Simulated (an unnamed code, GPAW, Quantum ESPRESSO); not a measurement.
# Angle-resolved view of monolayer H-TaSe2, part 9 of 9

How far below the vacuum do the levels of monolayer H-TaSe2 lie, and where along the normal do they sit? The plain 1×1 cell leaves out the charge-density wave that the real sheet forms. Spin–orbit coupling is left out of the bands unless a step names it.

What experiments report for this system:
- Band energy, upper non-dispersive band, below Fermi level: 0.3 eV (ARPES; MBE-grown monolayer on bilayer graphene; 10 K; Weak non-dispersive state, seen in the graphene K-point spectrum and overlapping graphene pi bands; charge density wave phase). “Controlling structure and interfacial interaction of monolayer TaSe2 on bilayer graphene”, 2024, pmc:11018566.
- Band energy, first non-dispersive CDW state, below Fermi level: 0.3 eV (ARPES; MBE monolayer on bilayer graphene; Weak non-dispersive feature seen near graphene K point, overlapping graphene pi bands; charge-density-wave phase on a substrate.). “Controlling structure and interfacial interaction of monolayer TaSe2 on bilayer graphene”, 2024, arxiv:2407.19207.

unnamed code, Quantum ESPRESSO 7.5 and GPAW 26.7.0; DFT, PBEsol, plane-wave PAW, default files, scalar-relativistic (the session's first sound run).

So far, work function, upper face (eV): step 3 (relaxing the atoms, PBEsol) 5.38; step 4 (layer-resolved bands, DOS and potential, PBEsol) 5.42; step 6 (Quantum ESPRESSO: planar potential) 5.42; step 9 (the same cell in GPAW, PBEsol, GPAW) 5.43.

### Step 10. GPAW with atomic orbitals (continued)

Level of this step: DFT, PBEsol, PAW datasets of GPAW, numerical atomic orbitals (LCAO), scalar-relativistic (GPAW).

Peaks of A(k,E) at the labelled points: for each region the eleven nearest the zero at most, each over 6 % of that point's highest, and the highest may be left out; weight and spread sum the levels within three half widths or 0.3 eV, so near peaks share levels. Peaks of the spectral function, the first 40 of 95 rows:

```
point  weight on  E (eV)  A (1/eV)  weight near the peak  rms spread of levels (eV)
    S      total    -4.5     6.492                     2                          0
    S      total   -3.66     6.497                     2                          0
    S      total   -2.48     6.547                     2                          0
    S      total   -1.58     6.609                     2                          0
    S      total   -0.72     6.913                     2                          0
    S      total   -0.38      6.91                     2                          0
    S      total    3.44     7.034                     2                          0
    S      total    3.76     7.087                     2                          0
    S        top   -5.76     1.736                 0.539                          0
    S        top    -4.5     2.203                 0.683                          0
    S        top   -3.66     1.619                 0.496                          0
    S        top   -2.48     1.576                 0.479                          0
    S        top   -1.58      2.08                 0.634                          0
    S        top   -0.74     2.219                 0.668                          0
    S        top   -0.38     1.157                 0.307                          0
    S        top    3.44     0.318                 0.071                          0
    S        top    3.76      0.79                 0.229                          0
    S     middle   -5.76     1.336                 0.416                          0
    S     middle    -4.5     0.639                 0.186                          0
    S     middle   -3.66     2.413                 0.754                          0
    S     middle   -2.48     1.473                 0.449                          0
    S     middle   -1.58     1.122                 0.334                          0
    S     middle   -0.72     0.958                  0.22                          0
    S     middle   -0.38     3.138                 0.965                          0
    S     middle    3.44     5.793                  1.71                          0
    S     middle    3.76     4.196                 1.155                          0
    Γ      total   -5.64     6.348                     2                          0
    Γ      total   -1.86     13.83                     6                       0.11
    Γ      total   -1.64     8.586                     6                       0.11
    Γ      total   -0.68     12.84                     4                      0.005
    Γ      total     0.7     6.496                     2                          0
    Γ      total    3.58     25.42                     8                      0.006
    Γ        top   -5.64     1.471                 0.464                          0
    Γ        top   -1.86     2.234                 1.229                      0.116
    Γ        top   -1.64     2.367                 1.229                      0.116
    Γ        top   -0.68     3.029                 0.945                      0.005
    Γ        top     0.7     1.378                 0.423                          0
    Γ        top    3.58     7.545                 2.376                      0.006
    Γ     middle   -5.64     2.884                  0.91                          0
    Γ     middle   -1.86     6.529                 2.243                      0.071
```

From the Fermi level. The planar mean, electrostatic potential by z:

```
z (Å)  planar mean, electrostatic potential (eV)
    0                                       5.42
    1                                       5.42
    2                                       5.42
    3                                       5.42
    4                                       5.42
    5                                       5.42
    6                                       4.94
    7                                      -5.53
    8                                      -7.56
    9                                      -18.3
   10                                      -5.39
   11                                      -16.2
   12                                       3.96
   13                                       5.39
   14                                       5.42
   15                                       5.42
   16                                       5.42
   17                                       5.42
   18                                       5.42
```

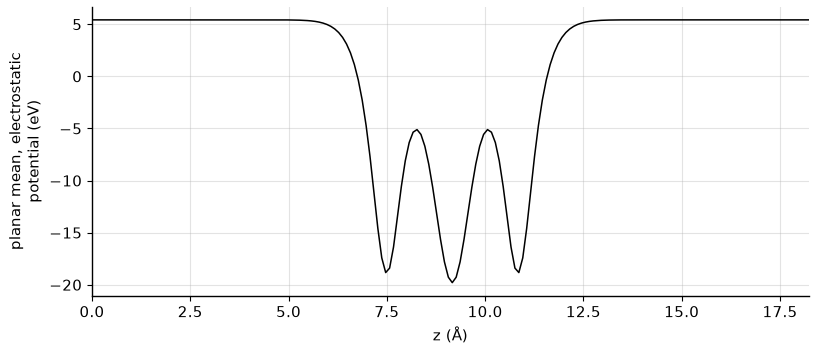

Planar mean, electrostatic potential against z.

The DOS has structure finer than the step of the table below, so its rows give means over 1 eV, whole bins alone (the curve runs from -15.4 to 7.75 eV). Peaks (eV: height): -12.2: 4.69, -3.6: 3.95, -2.8: 4.23, -1.4: 5.96, 2.8: 3.26, 3.4: 5.75, 4.2: 3.40.

DOS against E, zero at the Fermi level; means over each step:

```
E (eV)  DOS (states/eV/cell)
   -14                 0.436
   -13                  1.72
   -12                  1.84
   -11                     0
   -10                     0
    -9                     0
    -8                     0
    -7                     0
    -6                 0.307
    -5                  2.00
    -4                  2.55
    -3                  2.06
    -2                  2.53
    -1                  2.61
     0                  1.71
     1                 0.227
     2                0.0633
     3                  3.31
     4                  2.73
     5                  1.89
     6                 0.988
     7                 0.970
```

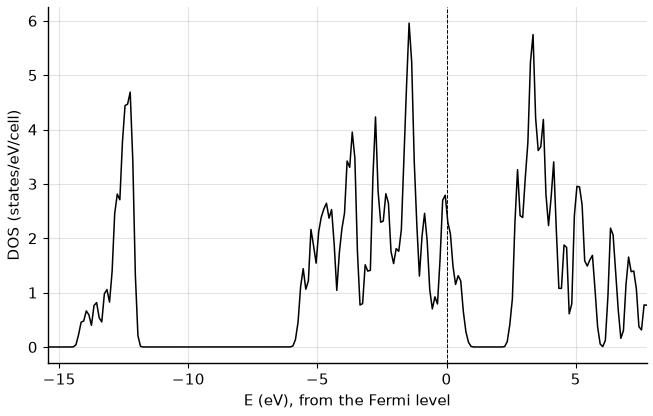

DOS, plotted against E.

Levels are drawn here with a half width of 0.1 eV, so heights of A(k,E) don't compare between steps with other widths.

### Step 11. One cell, several programs

Each program ran the same cell and functional with its own potentials and basis. Levels are from each run's zero of energy. The LCAO run uses a double-zeta polarised basis, which isn't converged: its levels can miss those of plane waves by tenths of an eV or more, filled ones included.

```
                      quantity  unnamed    QE   GPAW  GPAW LCAO
work function, upper face (eV)    5.42   5.42   5.43       5.42
               level at S (eV)   -0.73  -0.73  -0.73      -0.73
               level at S (eV)   -0.73  -0.73  -0.73      -0.73
               level at S (eV)   -0.38  -0.38  -0.37      -0.38
               level at S (eV)   -0.38  -0.38  -0.37      -0.38
               level at Γ (eV)   -0.69  -0.69  -0.69      -0.69
               level at Γ (eV)   -0.69  -0.69  -0.69      -0.69
               level at Γ (eV)    0.61   0.61   0.61       0.70
               level at Γ (eV)    0.61   0.61   0.61       0.70
               level at N (eV)   -0.72  -0.72  -0.72      -0.72
               level at N (eV)   -0.72  -0.72  -0.72      -0.72
               level at N (eV)   -0.38  -0.38  -0.38      -0.38
               level at N (eV)   -0.38  -0.38  -0.38      -0.38
```

### Step 12. Outcome

```yaml
work_function: 5.42 eV
```

The Fermi level of monolayer H-TaSe2 lies 5.42 eV below the vacuum. At 21.2 eV the valence spectrum has its highest listed peaks within 10.8 eV at 0.2 eV (Ta 5d), 1.4 eV (Se 4p), 2.6 eV (Ta 5d), 3.7 eV (Se 4p) and 4.6 eV (Ta 5d). At 1486.7 eV the valence spectrum has its highest listed peaks within 13 eV at 1.4 eV (Se 4p), 2.6 eV (Se 4p), 3.7 eV (Se 4p), 4.6 eV (Se 4p) and 12.3 eV (Se 4s). The shell named is the one with most of the intensity, cross sections included, not always the one with most states there. In the main run, from 1486.7 eV towards hard X-rays the Se 4s share grows by 14 points, as its cross section falls more slowly with photon energy than those of the shells it gains on. The plane-wave programs agree on the work function, upper face to 0.01 eV. Over the 12 levels in this table, those of QE differ from the unnamed code's by 0.002 eV on average and 0.002 eV at most, matching each to the nearest level within 0.3 eV. Over the 12 levels in this table, those of GPAW differ from the unnamed code's by 0.002 eV on average and 0.003 eV at most, matching each to the nearest level within 0.3 eV. Over the 12 levels in this table, those of GPAW LCAO differ from the unnamed code's by 0.017 eV on average and 0.092 eV at most, matching each to the nearest level within 0.3 eV. No difference from the measured values is worked out, since they weren't matched one to one with these outputs. This material forms a charge-density wave below an ordering temperature, which the 1×1 cell can't hold. Small or evenly spaced maxima in the DOS and spectra can be ripples of the k-mesh. Spin–orbit coupling is left out, which matters for the heavy atoms here.

Measured cost of this study's runs, whether or not they are used above (TaSe2, 3 atoms), on shared hosts:

| program | run | level | k-mesh | cutoff | hardware | wall time |
| --- | --- | --- | --- | --- | --- | --- |
| unnamed code | SCF, states at listed k-points, fields at the nuclei and DOS | PBEsol, spin-polarised | 12×12×1 | 420 eV | 8 threads of Arm Neoverse V2 | 13 s |

Each time is that of one step. Some steps read the files of earlier runs, which need not all be listed here.

[Logs are printed without paths, hosts, clocks, repeated set-up lines and the standing remarks that a program may print on its own settings, such as how far it seeks lower states.]

[Hosts, paths, dates, database ids (printed as entryN), source tags and the programs' standing remarks are cut or masked in the printed files.]

[Maps of the electrostatic potential energy from the unnamed code leave out the sawtooth potential of an applied field or a dipole correction, so their vacuum need not be flat; work functions include it.]
